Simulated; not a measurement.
# HfBiH2: a trial structure relaxed, part 2 of 2

Where does this trial cell of HfBiH2 go when cell and atoms are let free?

DFT PBE, scalar-relativistic, plane waves, PAW. The steps go on from the part before.

## (4) Relaxation on the finer mesh

The end of the coarse run is made exact in the group found at a tolerance of 0.06 Å and reduced to its primitive cell.

File input.yaml:

```yaml
crystal:
  lattice:
    - [3.0273621832, 0.0, 0.0]
    - [0.0, 3.0273621832, 0.0]
    - [0.0, 0.0, 6.4275019129]
  atoms:
    - { symbol: Hf, position: [0.0, 0.0, 0.5] }
    - { symbol: Bi, position: [0.0, 0.0, 0.0] }
    - { symbol: H, position: [0.5, 0.5, 0.3586713621] }
    - { symbol: H, position: [0.5, 0.5, 0.6413286379] }
basis:
  ecutwfc: 420
kpoints:
  mp_grid: { grid: [16, 16, 8] }
hamiltonian:
  xc: pbe
scf:
  occupations: { method: gaussian, width: 0.1 }
output:
  forces: true
  stress: true
  eigenvalues: true
relax:
  adjacent_minimum: "off"
  f_tol: 0.01
  max_steps: 80
  cell: { stress_tol: 0.05 }
```

Run with:

```sh
dft run input.yaml --threads 1 --pin off --max-ram 2560MiB --backend cpu --events-out ev --progress --plain --runs-dir out
```

The program printed:

```text
Warning: RAYON_NUM_THREADS=1 ignored (pool sized by the plan → 1); use --threads N
Engine: dft, aarch64-unknown-linux-gnu
Pseudopotentials: kind: paw
Pseudopotential: Hf, paw, valence charge 26, recommended cutoff 420 eV (normal), Hf.paw
Pseudopotential: Bi, paw, valence charge 15, recommended cutoff 420 eV (normal), Bi.paw
Pseudopotential: H, paw, valence charge 1, recommended cutoff 420 eV (normal), H.paw
Functional definition: PBE
  parameter kappa = 0.804
  parameter beta = 0.06672455060314922
  exchange = pbe_x(kappa = kappa, mu = beta*pi^2/3)
  correlation = pbe_c(beta = beta)
Crystal: 4 atoms, lattice volume = 58.908 Å³
Basis set: ecut = 420 eV, 1133 PW (Γ), exchange–correlation on 48×48×90 points (8 copies of the dense FFT grid, shifted against one another)
Bands: 26, of which v1, the nominal top of the filled ones, is band 22 counted from 1 (21 counted from 0)
Symmetry: 16 space group operations
Space group: P4/mmm (ITA 123), of the structure as read, at distance tolerance 3.9e-5 Å
k-points: 225 of 2048
Non-local potential: Hf, projectors of the file, l = 0: 3, l = 1: 2, l = 2: 2, l = 3: 3
Non-local potential: Bi, projectors of the file, l = 0: 2, l = 1: 2, l = 2: 2, l = 3: 2
Non-local potential: H, projectors of the file, l = 0: 2, l = 1: 1
PAW form: soft (Blöchl's): semilocal exchange-correlation on the pseudo side does not see the compensation charge
PAW one-centre angular grid: Hf, 590 points (default); XC on 64 Gauss nodes
PAW one-centre angular grid: Bi, 590 points (default); XC on 64 Gauss nodes
PAW one-centre angular grid: H, 110 points (default); XC on 64 Gauss nodes
Initial density: superposition of atomic densities (neutral atoms: chi_scale 0, normalization atom), corrected by the library's trained network
Initial wavefunctions: pseudopotential atomic-orbital guess
Functional: x = pbe(κ = 0.804, μ = 0.2195149727645171), c = pbe(β = 0.06672455060314922)
SCF iter   1: F=—  HF=-28149.132562 eV  |F-HF|=—  |Δ(HF+E_count)|=         —  Δρ=7.18e-3  dr2=1.54e-1  ethr=1.77e-3  ⟨swp⟩=4.5  Hψ=20620  notcnv=0
preconditioner: auto → Kerker (q_TF=auto, 2.589 Å⁻¹)  [metal: Δε(μ)=0.002 eV  Ē_g=15.463 eV  σ=0.100 eV  W_gap=0.01  n_scr=16 (ndim 8)  ℏωp=28.6 eV  f_vac=0.000  D(μ)=1.46/eV (n_scr^D=8)]
SCF iter   2: F=—  HF=-28149.119108 eV  |F-HF|=—  |Δ(HF+E_count)|=   1.35e-2  Δρ=4.07e-3  dr2=4.70e-2  ethr=3.58e-4  ⟨swp⟩=1.1  Hψ=7675  notcnv=0  defer=2
SCF iter   3: F=—  HF=-28149.113217 eV  |F-HF|=—  |Δ(HF+E_count)|=   5.89e-3  Δρ=1.35e-3  dr2=3.11e-3  ethr=1.09e-4  ⟨swp⟩=2.0  Hψ=8259  notcnv=0  defer=2
SCF iter   4: F=—  HF=-28149.111562 eV  |F-HF|=—  |Δ(HF+E_count)|=   1.66e-3  Δρ=8.63e-4  dr2=6.97e-4  ethr=7.23e-6  ⟨swp⟩=2.0  Hψ=10561  notcnv=0  defer=2
SCF iter   5: F=—  HF=-28149.111443 eV  |F-HF|=—  |Δ(HF+E_count)|=   1.19e-4  Δρ=2.69e-4  dr2=4.28e-5  ethr=1.62e-6  ⟨swp⟩=2.0  Hψ=7074  notcnv=0  defer=2
SCF iter   6: F=—  HF=-28149.111440 eV  |F-HF|=—  |Δ(HF+E_count)|=   2.43e-6  Δρ=7.64e-5  dr2=4.10e-6  ethr=9.96e-8  ⟨swp⟩=2.0  Hψ=10625  notcnv=0  defer=14
SCF iter   7: F=—  HF=-28149.111441 eV  |F-HF|=—  |Δ(HF+E_count)|=   3.96e-7  Δρ=1.79e-5  dr2=2.42e-7  ethr=9.53e-9  ⟨swp⟩=2.0  Hψ=10419  notcnv=0  defer=14
SCF iter   8: F=-28149.111441 eV  HF=-28149.111441 eV  |F-HF|=2.62e-8  |Δ(HF+E_count)|=   1.59e-7  Δρ=7.06e-6  dr2=3.70e-8  ethr=2.33e-10  ⟨swp⟩=6.8  Hψ=24498  notcnv=0
SCF 1 converged in 8 iterations: F = -28149.111441 eV  dr2 = 3.70e-8
relax step   1: F+E_penalty+E_count = -28149.11144065 eV  Δ(F+E_penalty+E_count) = +0.000e0 eV  max|allowed force component| = 4.682e-3 eV/Å  Δτ_max = 0.0000 Å  P = -0.354 GPa  Ω = 58.908 Å³  (8 SCF iters, dr2 threshold 1.00e-7 eV, accepted)
Crystal: 4 atoms, lattice volume = 58.175 Å³
Basis set: ecut = 420 eV, 1097 PW (Γ), exchange–correlation on 48×48×90 points (8 copies of the dense FFT grid, shifted against one another)
Initial density: handed on by an earlier stage of this run
Initial wavefunctions: those handed on with the density
iter 1 solved again at ethr=9.71e-5 eV; its pass at ethr=3.10e-3 eV (dr2=4.17e-2 eV) is discarded
SCF iter   1: F=—  HF=-28149.111823 eV  |F-HF|=—  |Δ(HF+E_count)|=         —  Δρ=4.16e-3  dr2=4.22e-2  ethr=9.71e-5  ⟨swp⟩=1.0  Hψ=32732  notcnv=0
preconditioner: auto → Kerker (q_TF=auto, 2.594 Å⁻¹)  [metal: Δε(μ)=0.025 eV  Ē_g=15.555 eV  σ=0.100 eV  W_gap=0.14  n_scr=16 (ndim 8)  ℏωp=28.8 eV  f_vac=0.000  D(μ)=1.54/eV (n_scr^D=8)]
SCF iter   2: F=—  HF=-28149.107173 eV  |F-HF|=—  |Δ(HF+E_count)|=   4.65e-3  Δρ=2.41e-3  dr2=1.31e-2  ethr=9.71e-5  ⟨swp⟩=1.0  Hψ=5850  notcnv=0
SCF iter   3: F=—  HF=-28149.104704 eV  |F-HF|=—  |Δ(HF+E_count)|=   2.47e-3  Δρ=6.43e-4  dr2=5.86e-4  ethr=3.05e-5  ⟨swp⟩=2.6  Hψ=8664  notcnv=0
SCF iter   4: F=—  HF=-28149.104430 eV  |F-HF|=—  |Δ(HF+E_count)|=   2.74e-4  Δρ=4.38e-4  dr2=1.47e-4  ethr=1.36e-6  ⟨swp⟩=2.0  Hψ=10624  notcnv=0
SCF iter   5: F=—  HF=-28149.104361 eV  |F-HF|=—  |Δ(HF+E_count)|=   6.86e-5  Δρ=1.61e-4  dr2=1.60e-5  ethr=3.42e-7  ⟨swp⟩=2.0  Hψ=8567  notcnv=0
SCF iter   6: F=—  HF=-28149.104362 eV  |F-HF|=—  |Δ(HF+E_count)|=   7.39e-7  Δρ=3.60e-5  dr2=9.71e-7  ethr=3.72e-8  ⟨swp⟩=2.0  Hψ=10681  notcnv=0
SCF iter   7: F=-28149.104362 eV  HF=-28149.104362 eV  |F-HF|=4.33e-8  |Δ(HF+E_count)|=   5.38e-8  Δρ=9.52e-6  dr2=8.02e-8  ethr=9.30e-10  ⟨swp⟩=6.1  Hψ=26664  notcnv=0
SCF 2 converged in 7 iterations: F = -28149.104362 eV  dr2 = 8.02e-8
relax step   2: F+E_penalty+E_count = -28149.10436191 eV  Δ(F+E_penalty+E_count) = +7.079e-3 eV  max|allowed force component| = 1.320e-3 eV/Å  Δτ_max = 0.0068 Å  P = +1.818 GPa  Ω = 58.175 Å³  energy of the carried Pulay correction = +3.486e-4 eV  (7 SCF iters, dr2 threshold 4.00e-7 eV, rejected (line search))
Crystal: 4 atoms, lattice volume = 58.947 Å³
Basis set: ecut = 420 eV, 1117 PW (Γ), exchange–correlation on 48×48×90 points (8 copies of the dense FFT grid, shifted against one another)
iter 1 solved again at ethr=6.95e-5 eV; its pass at ethr=3.10e-3 eV (dr2=2.99e-2 eV) is discarded
SCF iter   1: F=—  HF=-28149.121492 eV  |F-HF|=—  |Δ(HF+E_count)|=         —  Δρ=3.13e-3  dr2=2.99e-2  ethr=6.95e-5  ⟨swp⟩=1.0  Hψ=31988  notcnv=0
preconditioner: auto → Kerker (q_TF=auto, 2.589 Å⁻¹)  [metal: Δε(μ)=0.004 eV  Ē_g=15.550 eV  σ=0.100 eV  W_gap=0.02  n_scr=16 (ndim 8)  ℏωp=28.6 eV  f_vac=0.000  D(μ)=1.46/eV (n_scr^D=8)]
SCF iter   2: F=—  HF=-28149.118397 eV  |F-HF|=—  |Δ(HF+E_count)|=   3.09e-3  Δρ=1.77e-3  dr2=9.18e-3  ethr=6.95e-5  ⟨swp⟩=1.0  Hψ=5850  notcnv=0
SCF iter   3: F=—  HF=-28149.116873 eV  |F-HF|=—  |Δ(HF+E_count)|=   1.52e-3  Δρ=4.60e-4  dr2=2.97e-4  ethr=2.14e-5  ⟨swp⟩=2.5  Hψ=7950  notcnv=0
SCF iter   4: F=—  HF=-28149.116746 eV  |F-HF|=—  |Δ(HF+E_count)|=   1.27e-4  Δρ=3.39e-4  dr2=8.24e-5  ethr=6.91e-7  ⟨swp⟩=2.0  Hψ=10634  notcnv=0
SCF iter   5: F=—  HF=-28149.116688 eV  |F-HF|=—  |Δ(HF+E_count)|=   5.75e-5  Δρ=1.28e-4  dr2=1.02e-5  ethr=1.92e-7  ⟨swp⟩=2.0  Hψ=8650  notcnv=0
SCF iter   6: F=—  HF=-28149.116698 eV  |F-HF|=—  |Δ(HF+E_count)|=   9.35e-6  Δρ=3.09e-5  dr2=6.82e-7  ethr=2.37e-8  ⟨swp⟩=2.0  Hψ=10673  notcnv=0
SCF iter   7: F=—  HF=-28149.116691 eV  |F-HF|=—  |Δ(HF+E_count)|=   6.82e-6  Δρ=8.23e-6  dr2=5.97e-8  ethr=1.59e-9  ⟨swp⟩=2.0  Hψ=6793  notcnv=0
SCF iter   8: F=—  HF=-28149.116691 eV  |F-HF|=—  |Δ(HF+E_count)|=   3.47e-9  Δρ=3.19e-6  dr2=6.93e-9  ethr=1.39e-10  ⟨swp⟩=2.0  Hψ=10564  notcnv=0
SCF iter   9: F=—  HF=-28149.116691 eV  |F-HF|=—  |Δ(HF+E_count)|=  3.64e-11  Δρ=8.45e-7  dr2=6.35e-10  ethr=1.61e-11  ⟨swp⟩=2.0  Hψ=10547  notcnv=0
SCF iter  10: F=-28149.116691 eV  HF=-28149.116691 eV  |F-HF|=3.64e-11  |Δ(HF+E_count)|=  8.00e-11  Δρ=1.72e-7  dr2=3.90e-11  ethr=1.00e-12  ⟨swp⟩=3.9  Hψ=25342  notcnv=0
the search or the solves at the SCF's close seem to have found levels that the self-consistency loop had missed (the run counts 2). By its estimate they hold under 1e-12 electrons; where the run keeps them, the occupations were computed again with them
SCF 3 converged in 10 iterations: F = -28149.116691 eV  dr2 = 3.90e-11
relax step   3: F+E_penalty+E_count = -28149.11669094 eV  Δ(F+E_penalty+E_count) = -5.250e-3 eV  max|allowed force component| = 1.269e-3 eV/Å  Δτ_max = 0.0038 Å  P = -0.051 GPa  Ω = 58.947 Å³  energy of the carried Pulay correction = -3.513e-5 eV  (10 SCF iters, accepted)
Crystal: 4 atoms, lattice volume = 58.963 Å³
iter 1 solved again at ethr=1.21e-7 eV; its pass at ethr=3.10e-3 eV (dr2=5.22e-5 eV) is discarded
SCF iter   1: F=—  HF=-28149.116892 eV  |F-HF|=—  |Δ(HF+E_count)|=         —  Δρ=2.58e-4  dr2=6.18e-5  ethr=1.21e-7  ⟨swp⟩=3.1  Hψ=31450  notcnv=0
preconditioner: auto → Kerker (q_TF=auto, 2.588 Å⁻¹)  [metal: Δε(μ)=0.005 eV  Ē_g=15.527 eV  σ=0.100 eV  W_gap=0.03  n_scr=16 (ndim 8)  ℏωp=28.6 eV  f_vac=0.000  D(μ)=1.56/eV (n_scr^D=8)]
SCF iter   2: F=—  HF=-28149.116858 eV  |F-HF|=—  |Δ(HF+E_count)|=   3.45e-5  Δρ=1.61e-4  dr2=2.63e-5  ethr=1.21e-7  ⟨swp⟩=1.0  Hψ=5850  notcnv=0
SCF iter   3: F=—  HF=-28149.116849 eV  |F-HF|=—  |Δ(HF+E_count)|=   9.30e-6  Δρ=2.68e-5  dr2=5.85e-7  ethr=6.11e-8  ⟨swp⟩=2.0  Hψ=6959  notcnv=0
SCF iter   4: F=-28149.116848 eV  HF=-28149.116849 eV  |F-HF|=8.23e-8  |Δ(HF+E_count)|=   1.03e-7  Δρ=7.54e-6  dr2=3.08e-8  ethr=4.20e-10  ⟨swp⟩=6.0  Hψ=27266  notcnv=0
SCF 4 converged in 4 iterations: F = -28149.116848 eV  dr2 = 3.08e-8
relax step   4: F+E_penalty+E_count = -28149.11684844 eV  Δ(F+E_penalty+E_count) = -1.575e-4 eV  max|allowed force component| = 9.348e-5 eV/Å  Δτ_max = 0.0008 Å  P = +0.012 GPa  Ω = 58.963 Å³  energy of the carried Pulay correction = -4.625e-5 eV  (4 SCF iters, dr2 threshold 1.81e-7 eV, accepted)
Initial wavefunctions: pseudopotential atomic-orbital guess (no wavefunctions were taken with the density)
iter 1 solved again at ethr=1.26e-8 eV; its pass at ethr=3.10e-3 eV (dr2=5.44e-6 eV) is discarded
SCF iter   1: F=—  HF=-28149.116899 eV  |F-HF|=—  |Δ(HF+E_count)|=         —  Δρ=1.06e-4  dr2=1.95e-7  ethr=1.26e-8  ⟨swp⟩=4.3  Hψ=41712  notcnv=0
preconditioner: auto → Kerker (q_TF=auto, 2.588 Å⁻¹)  [metal: Δε(μ)=0.004 eV  Ē_g=15.527 eV  σ=0.100 eV  W_gap=0.02  n_scr=16 (ndim 8)  ℏωp=28.6 eV  f_vac=0.000  D(μ)=1.56/eV (n_scr^D=8)]
SCF iter   2: F=—  HF=-28149.116908 eV  |F-HF|=—  |Δ(HF+E_count)|=   9.01e-6  Δρ=5.42e-5  dr2=5.62e-8  ethr=4.55e-10  ⟨swp⟩=2.0  Hψ=10232  notcnv=0
SCF iter   3: F=—  HF=-28149.116917 eV  |F-HF|=—  |Δ(HF+E_count)|=   9.12e-6  Δρ=2.22e-5  dr2=1.19e-8  ethr=1.31e-10  ⟨swp⟩=2.0  Hψ=8198  notcnv=0
SCF iter   4: F=—  HF=-28149.116919 eV  |F-HF|=—  |Δ(HF+E_count)|=   1.80e-6  Δρ=1.29e-6  dr2=8.53e-10  ethr=2.76e-11  ⟨swp⟩=2.0  Hψ=8623  notcnv=0
SCF iter   5: F=—  HF=-28149.116919 eV  |F-HF|=—  |Δ(HF+E_count)|=   2.84e-9  Δρ=3.82e-7  dr2=1.46e-10  ethr=1.98e-12  ⟨swp⟩=2.2  Hψ=7918  notcnv=0
SCF iter   6: F=-28149.116919 eV  HF=-28149.116919 eV  |F-HF|=3.64e-12  |Δ(HF+E_count)|=  9.46e-11  Δρ=8.84e-8  dr2=5.18e-12  ethr=1.00e-12  ⟨swp⟩=5.4  Hψ=24517  notcnv=0
SCF 5 converged in 6 iterations: F = -28149.116919 eV  dr2 = 5.18e-12
relax step   5: F+E_penalty+E_count = -28149.11691867 eV  Δ(F+E_penalty+E_count) = -7.023e-5 eV  max|allowed force component| = 4.156e-5 eV/Å  Δτ_max = 0.0000 Å  P = +0.013 GPa  Ω = 58.963 Å³  stress off target by 1.98e-2 GPa  SCF on the basis re-selected at this cell (its energy is not comparable with the rows above)  (6 SCF iters)
basis re-selected at this cell: Δ(F+E_penalty+E_count) = -7.023e-5 eV, ΔP = +0.002 GPa vs the last step (what re-selecting the basis moved, of the pressure what is left beyond the Pulay correction that the steps carried, after the strain that the cell walked since its last selection, with what the two solves' SCF thresholds leave and, on support functions, any second-order correction that the steps lacked; it is no measure of the basis error at this ecutwfc). This SCF's stress stands 1.98e-2 GPa from its target on what of the cell is left free (relax.cell.stress_tol is 5.00e-2 GPa) and its largest allowed force component is 4.16e-5 eV/Å (relax.f_tol is 1.00e-2 eV/Å): within both
SCF converged after 6 iterations
Free energy (F): -28149.116919 eV
Harris-Foulkes:  -28149.116919 eV  (|F-HF|=3.64e-12)
Internal energy: -28149.109139 eV  (E = F + TS)
E sigma→0 (E₀):  -28149.113029 eV
Entropy (-TS):   -0.007780 eV (-1.945 meV/atom)
Fermi energy:    13.883733 eV
--- Per-component energies (eV) ---
  E_band       = -158.583219
  E_kinetic    = 752.435686
  E_local      = -7974.908223  (includes V_loc(G=0)·N_el)
  E_nonlocal   = -682.810632
  E_hartree    = 3520.899604
  E_xc         = -468.831381
  E_vxc        = -433.378162  (∫ρ·V_xc dr)
  E_paw        = -17590.693373  (= ΣΔE_a)
  E_vpaw       = 1138.281281  (= ΣTr[D̂ρ^β])
  E_aug_tail   = -0.002514  (compensation charges beyond the density's cutoff)
  E_ewald      = -5705.198307
  E_smearing   = -0.007780  (= −TS)
  E_closure    = 0.000000  (closes the sum)
  Σ components = -28149.116919   (vs F -28149.116919, Δ=0.00e0)
--- Forces (eV/Å), atoms counted from 1 ---
  atom   1  Hf     0.00000000     0.00000000     0.00000000
  atom   2  Bi     0.00000000     0.00000000     0.00000000
  atom   3  H     -0.00000000     0.00000000    -0.00004156
  atom   4  H     -0.00000000     0.00000000     0.00004156
  max |Σ_I F_I| component: 4.07e-20 eV/Å
--- Stress (GPa, compression-positive) ---
        0.010034       0.000000       0.000000
        0.000000       0.010034       0.000000
        0.000000       0.000000       0.019835
  P = ⅓ Tr σ = 0.0133 GPa (0.133 kbar)
--- Band table (eV; the first three rows and the last of 225) ---
  k-point 0: bands = ["-48.3643", "-17.1395", "-16.6488", "-16.6488", "-9.1574", "-8.7790", "-8.5048", "-8.4948", "-8.4948", "0.6523", "1.6310", "1.6641", "1.6641", "1.6730", "1.6748", "1.7476", "1.7476", "5.6817", "8.6021", "12.6404", "14.3751", "15.0578", "17.4208", "17.4208", "19.2239", "19.2239"]
  k-point 1: bands = ["-48.3643", "-17.1398", "-16.6488", "-16.6488", "-9.1574", "-8.7782", "-8.5048", "-8.4948", "-8.4948", "0.6698", "1.6314", "1.6641", "1.6641", "1.6730", "1.6748", "1.7476", "1.7476", "5.5671", "8.7997", "12.6403", "13.6256", "15.8314", "17.3676", "17.3676", "19.3231", "19.3231"]
  k-point 2: bands = ["-48.3643", "-17.1404", "-16.6488", "-16.6488", "-9.1574", "-8.7763", "-8.5048", "-8.4947", "-8.4947", "0.7132", "1.6324", "1.6641", "1.6641", "1.6730", "1.6748", "1.7477", "1.7477", "5.3219", "9.3012", "12.6398", "12.6714", "16.8226", "17.2553", "17.2553", "19.3681", "19.5531"]
  k-point 224: bands = ["-48.2869", "-17.2384", "-17.2384", "-16.9881", "-8.9088", "-8.6732", "-8.6732", "-8.4333", "-8.2872", "1.6345", "1.6488", "1.6488", "1.6728", "1.7286", "1.7297", "1.7297", "6.5640", "7.2465", "11.0358", "11.0358", "12.8948", "13.4683", "14.4894", "14.4894", "17.5355", "17.5355"]
--- Relaxed structure (4 steps of the walk, 3 accepted, 1 SCFs on fresh bases) ---
  F+E_penalty+E_count = -28149.11691867 eV   max|allowed force component| = 4.156e-5 eV/Å   (the final SCF, on the basis selected at the relaxed cell)
  cell:  # Å, volume = 58.9626 Å³
    - [3.0116795611648723, 0.0, 0.0]
    - [1.49846938591529e-34, 3.0116795611648723, 0.0]
    - [0.0, 0.0, 6.500687045056802]
  atoms:
    - { symbol: Hf, position: [-2.10841450038135e-36, -5.397230489005665e-37, 0.5] }
    - { symbol: Bi, position: [1.3407652430601843e-35, 9.357788114031405e-37, -1.6868173470466188e-20] }
    - { symbol: H, position: [0.5, 0.5, 0.35938236048709793] }
    - { symbol: H, position: [0.5, 0.5, 0.6406176395129023] }
```

It took 1.9 min on 1 thread of Arm Neoverse V1, shared host; peak memory 0.56 GiB.

Step by step:

```
step  energy from step 1 (eV/cell)  largest force component (eV/Å)  pressure (GPa)  volume (Å³)
   1                        0.0000                          0.0047           -0.35        58.91
   2                        0.0071                          0.0013            1.82        58.18
   3                       -0.0052                          0.0013           -0.05        58.95
   4                       -0.0054                          0.0001            0.01        58.96
   5                       -0.0055                          0.0000            0.01        58.96
```

Step 1 is the start. Step 5 repeats the geometry before it on a plane-wave basis chosen anew for that cell, so its energy need not be comparable with the rows above. Step 2 was tried and not accepted.

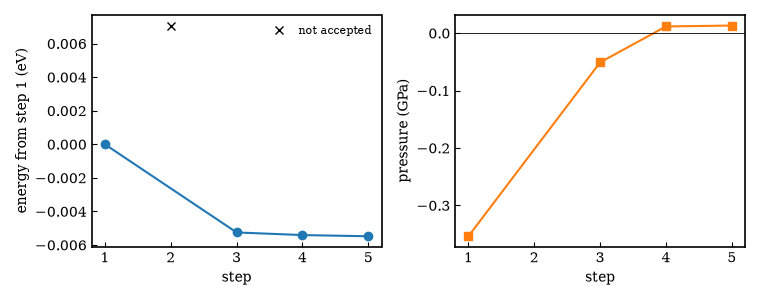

Energy and pressure along the relaxation.

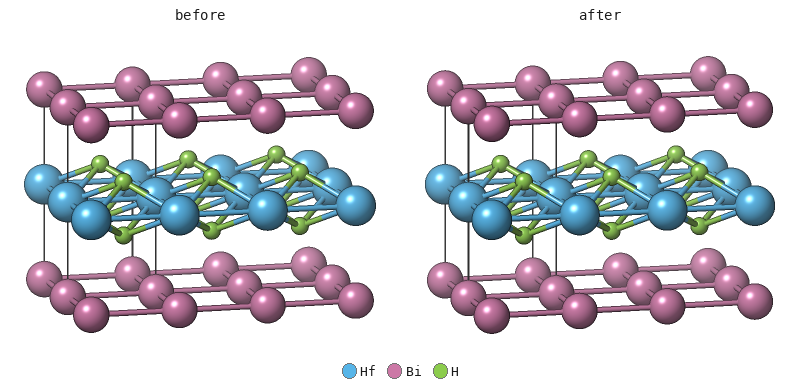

Before and after, at one scale. The change is too small to see at this scale.

|  | before | after | change |
| --- | --- | --- | --- |
| a (Å) | 3.027 | 3.012 | -0.5 % |
| b (Å) | 3.027 | 3.012 | -0.5 % |
| c (Å) | 6.428 | 6.501 | +1.1 % |
| volume (Å³/atom) | 14.73 | 14.74 | +0.1 % |
| shortest distance (Å) | 1.817 | 1.828 | +0.6 % |
| space group (0.01 Å) | P4/mmm | P4/mmm | same |

Forces and stress were held to the start's 16 operations: a distortion of lower symmetry was not tested.

## (5) Changing settings: xc_grid 3, eigensolver.kind davidson

File input.yaml:

```yaml
crystal:
  lattice:
    - [3.0116795612, 0.0, 0.0]
    - [0.0, 3.0116795612, 0.0]
    - [0.0, 0.0, 6.5006870451]
  atoms:
    - { symbol: Hf, position: [0.0, 0.0, 0.5] }
    - { symbol: Bi, position: [0.0, 0.0, 0.0] }
    - { symbol: H, position: [0.5, 0.5, 0.3593823605] }
    - { symbol: H, position: [0.5, 0.5, 0.6406176395] }
basis:
  ecutwfc: 420
  xc_grid: 3
kpoints:
  mp_grid: { grid: [16, 16, 8] }
hamiltonian:
  xc: pbe
scf:
  occupations: { method: gaussian, width: 0.1 }
  eigensolver: { kind: davidson }
output:
  forces: true
  eigenvalues: true
  stress: true
```

Run with:

```sh
dft run input.yaml --threads 1 --pin off --max-ram 2560MiB --backend cpu --events-out ev --progress --plain --runs-dir out
```

The program printed, shortened:

```text
Warning: RAYON_NUM_THREADS=1 ignored (pool sized by the plan → 1); use --threads N
[...]
Pseudopotentials: kind: paw
Pseudopotential: Hf, paw, valence charge 26, recommended cutoff 420 eV (normal), Hf.paw
Pseudopotential: Bi, paw, valence charge 15, recommended cutoff 420 eV (normal), Bi.paw
Pseudopotential: H, paw, valence charge 1, recommended cutoff 420 eV (normal), H.paw
Functional definition: PBE
[...]
Crystal: 4 atoms, lattice volume = 58.963 Å³
Basis set: ecut = 420 eV, 1117 PW (Γ), exchange–correlation on 72×72×135 points (27 copies of the dense FFT grid, shifted against one another)
Bands: 26, of which v1, the nominal top of the filled ones, is band 22 counted from 1 (21 counted from 0)
Symmetry: 16 space group operations
Space group: P4/mmm (ITA 123), of the structure as read, at distance tolerance 3.9e-5 Å
k-points: 225 of 2048
[...]
the search or the solves at the SCF's close seem to have found levels that the self-consistency loop had missed (the run counts 1). By its estimate they hold under 1e-12 electrons; where the run keeps them, the occupations were computed again with them
[...]
SCF converged after 9 iterations
Free energy (F): -28149.116919 eV
[...]
E sigma→0 (E₀):  -28149.113029 eV
Entropy (-TS):   -0.007780 eV (-1.945 meV/atom)
Fermi energy:    13.883714 eV
[...]
--- Forces (eV/Å), atoms counted from 1 ---
  atom   1  Hf    -0.00000000    -0.00000000     0.00000000
  atom   2  Bi    -0.00000000     0.00000000     0.00000000
  atom   3  H      0.00000000     0.00000000    -0.00003494
  atom   4  H      0.00000000     0.00000000     0.00003494
[...]
--- Stress (GPa, compression-positive) ---
        0.010116       0.000000       0.000000
        0.000000       0.010116       0.000000
        0.000000       0.000000       0.019935
  P = ⅓ Tr σ = 0.0134 GPa (0.134 kbar)
--- Band table (eV; the first three rows and the last of 225) ---
[... band rows left out ...]
[...]
```

It took 32 s on 1 thread of Arm Neoverse V1, shared host; peak memory 0.5 GiB.

```tsv
run	ending	energy change	pressure (GPa)	gap (eV)	force (eV/Å)	cycles	time
step 4	converged	0	0.0	0.00	0.00	-	1.9 min
variant	converged	0.0 meV/atom	0.0	0.00	0.00	9	32 s
```

Changing the numerical grids and solver hardly moves the energy: 0.0 meV/atom.

## (6) Results

This closing draws on all 2 parts. Changes of volume or cell count from the first structure of part 1.

| quantity | value |
| --- | --- |
| symmetry at the end (tolerance 0.05 Å) | space group P4/mmm (No. 123) |
| conventional cell | a = 3.012 Å, b = 3.012 Å, c = 6.501 Å, α = 90.00°, β = 90.00°, γ = 90.00° |
| volume | 14.74 Å³/atom |
| energy over the elements (uncorrected; H, N, O, F and Cl as molecules) | +0.14 eV/atom |
| gap on the mesh | none (metal) |

**Reading.** The space group P4/mmm (No. 123) is kept, and the volume per atom shrinks by 6.5 % from the first guess. The formation energy is positive, so the separate elements lie lower. No finished test with a distortion of lower symmetry is shown, so the end may be a saddle point. Spin-orbit coupling is left out for Bi, Hf.
